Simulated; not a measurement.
**Energy of Al along a strain of the cell**

System: Al (1 atom in the cell).
Method: DFT LDA+D3(BJ), scalar-relativistic, plane waves, PAW, PAW set soft_1, no spin polarisation.

The 5 runs differ only in the geometry, by a strain of the cell at fixed fractional positions. Against run 3, the strain is εxz = 0.02 η and εzz = η. The structure derives from an entry of the Crystallography Open Database.

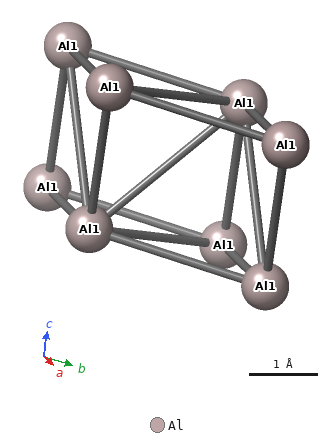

Figure 1. The structure of run 3 (ball-and-stick view of the reduced cell, seen slightly off an axis; atoms are numbered from 1 in the order of the input).

## Input of run 3
```yaml
crystal:
  lattice:
    - [-0.0915486915, 1.962458552, 2.0081838363]
    - [1.8709098605, 0.0, 1.9166351448]
    - [1.962458552, 1.962458552, -0.0915486915]
  atoms:
    - { symbol: Al, position: [0.0, 0.0, 0.0] }
basis:
  ecutwfc: 420
kpoints:
  mp_grid: { grid: [20, 20, 20] }
hamiltonian:
  xc: lda
  pseudopotentials: { kind: paw, paw: { folder: soft_1 } }
  dispersion: d3bj
scf:
  occupations: { method: gaussian, width: 0.15 }
output:
  forces: true
  stress: true
  eigenvalues: true
```

Command:
```bash
dft run input.yaml --threads 1 --pin off --max-ram 2048MiB --backend cpu --events-out ev --progress --plain --runs-dir out
```

Run 4 differs from it as follows:
```diff
-    - [-0.0915486915, 1.962458552, 2.0081838363]
-    - [1.8709098605, 0.0, 1.9166351448]
+    - [-0.0915486915, 1.962458552, 2.0541053664]
+    - [1.8709098605, 0.0, 1.9625566749]
```

## Results, with one run withheld

| run | strain parameter η (%) | free energy per atom, from the lowest run given (meV) | pressure (GPa) |
| --- | --- | --- | --- |
| 1 | −9.1370 | 54.12 | 10.12 |
| 2 | −2.2818 | 0.60 | 1.15 |
| 3 | 0.0000 | 0.00 | −1.02 |
| 4 | 2.2916 | ? | ? |
| 5 | 4.5734 | 17.94 | −4.34 |

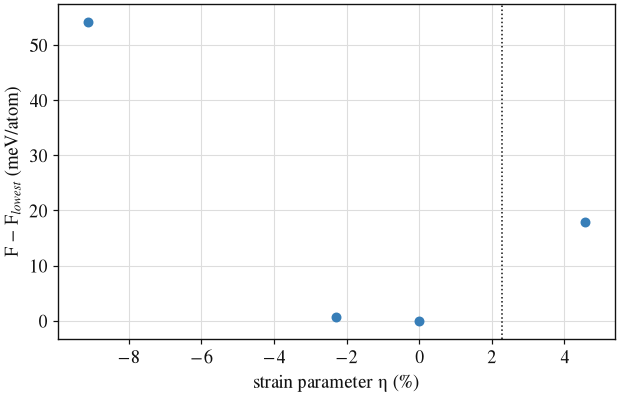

Figure 2. Free energy per atom of the runs given; the dotted line marks run 4.

Estimate the energy of run 4 from the others.

A quadratic polynomial in the coordinate, fitted to the 4 runs given, misses them by at most 0.81 meV per atom. With x = η + 1.7114, it reads F = 0.064778 − 1.7755 x + 0.7396 x² (meV per atom). At run 4 it gives 4.81 meV per atom, and the run itself gives 6.13. The fit has its minimum at η = −0.5111 %. So low a polynomial doesn't follow these energies more closely.

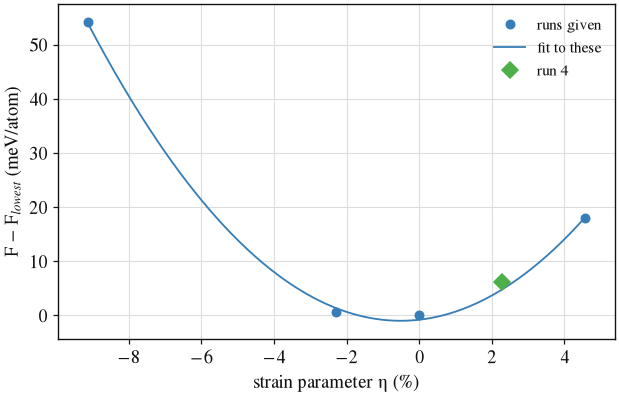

Figure 3. The fit and the withheld run.

## Output, shortened to warnings, some set-up lines, iterations and results (run 4)
```
Warning: [file] the record states the generating functional pbe (its physics header spells it `PBE`), which answers neither for hamiltonian.xc's functional nor for the lda family's — results may be inconsistent (PPs are generated against a specific XC)
Warning: the engine holds no damping parameters fitted to this dispersion correction and functional, so the run takes those fitted to pbe (hamiltonian.dispersion, under Limitations)
Basis set: ecut = 420 eV, 307 PW (Γ)
Symmetry: 4 space group operations
k-points: 2112 of 8000
Initial density: superposition of atomic densities (chi_scale 0.1, normalization cell)
[...]
SCF iter   1: F=—  HF=-513.270764 eV  |F-HF|=—  |Δ(HF+E_count)|=         —  Δρ=2.17e-2  dr2=7.53e-2  ethr=3.10e-3  ⟨swp⟩=4.4  Hψ=108729  notcnv=0
SCF iter   2: F=—  HF=-513.227334 eV  |F-HF|=—  |Δ(HF+E_count)|=   4.34e-2  Δρ=1.04e-2  dr2=1.70e-2  ethr=2.51e-3  ⟨swp⟩=1.0  Hψ=29568  notcnv=0
SCF iter   3: F=—  HF=-513.214484 eV  |F-HF|=—  |Δ(HF+E_count)|=   1.29e-2  Δρ=1.76e-4  dr2=4.23e-6  ethr=5.65e-4  ⟨swp⟩=1.0  Hψ=11794  notcnv=0
SCF iter   4: F=—  HF=-513.214483 eV  |F-HF|=—  |Δ(HF+E_count)|=   3.37e-7  Δρ=1.42e-5  dr2=1.80e-8  ethr=3.33e-9  ⟨swp⟩=7.2  Hψ=74818  notcnv=0
SCF iter   5: F=-513.214483 eV  HF=-513.214483 eV  |F-HF|=3.22e-11  |Δ(HF+E_count)|=   1.25e-8  Δρ=8.84e-7  dr2=1.05e-10  ethr=6.01e-10  ⟨swp⟩=1.2  Hψ=33277  notcnv=0
SCF 1 converged in 5 iterations: F = -513.214483 eV  dr2 = 1.05e-10
SCF converged after 5 iterations
Free energy (F): -513.214483 eV
Harris-Foulkes:  -513.214483 eV  (|F-HF|=3.22e-11)
Internal energy: -513.210300 eV  (E = F + TS)
E sigma→0 (E₀):  -513.212392 eV
Entropy (-TS):   -0.004184 eV (-4.184 meV/atom)
Fermi energy:    8.186627 eV
--- Per-component energies (eV) ---
  E_band       = 10.963061
  E_kinetic    = 23.269994
  E_local      = 10.447205  (includes V_loc(G=0)·N_el)
  E_nonlocal   = 10.791234
  E_hartree    = 0.121122
  E_xc         = -37.720559
  E_vxc        = -29.894187  (∫ρ·V_xc dr)
  E_paw        = -445.283359  (= ΣΔE_a)
  E_vpaw       = -3.893427  (= ΣTr[D̂ρ^β])
  E_aug_tail   = -0.000004  (compensation charges beyond the density's cutoff)
  E_ewald      = -74.539330
  E_disp       = -0.352320  (pairwise vdW)
  E_core_change = 0.055717  (= ΣΔE_core)
  E_smearing   = -0.004184  (= −TS)
  E_closure    = -0.000000  (closes the sum)
  Σ components = -513.214483   (vs F -513.214483, Δ=0.00e0)
--- Forces (eV/Å), atoms counted from 1 ---
  atom   1  Al     0.00000000     0.00000000     0.00000000
  max |Σ_I F_I| component: 3.08e-33 eV/Å
--- Stress (GPa, compression-positive) ---
       -1.492299       0.000000       3.455321
        0.000000      -2.784238       0.000000
        3.455321       0.000000      -4.227941
  P = ⅓ Tr σ = -2.8348 GPa (-28.348 kbar)
```

Notes on the run: the PAW datasets were made with another functional; the dispersion correction has no parameters fitted for this combination and takes those fitted for PBE.

Timing: 5 timed runs behind this (LDA+D3(BJ) single point) took 12 to 23 s of wall time each (median 22 s), on one thread of Arm Neoverse N1. The hosts were shared with other jobs. The program was a development build.
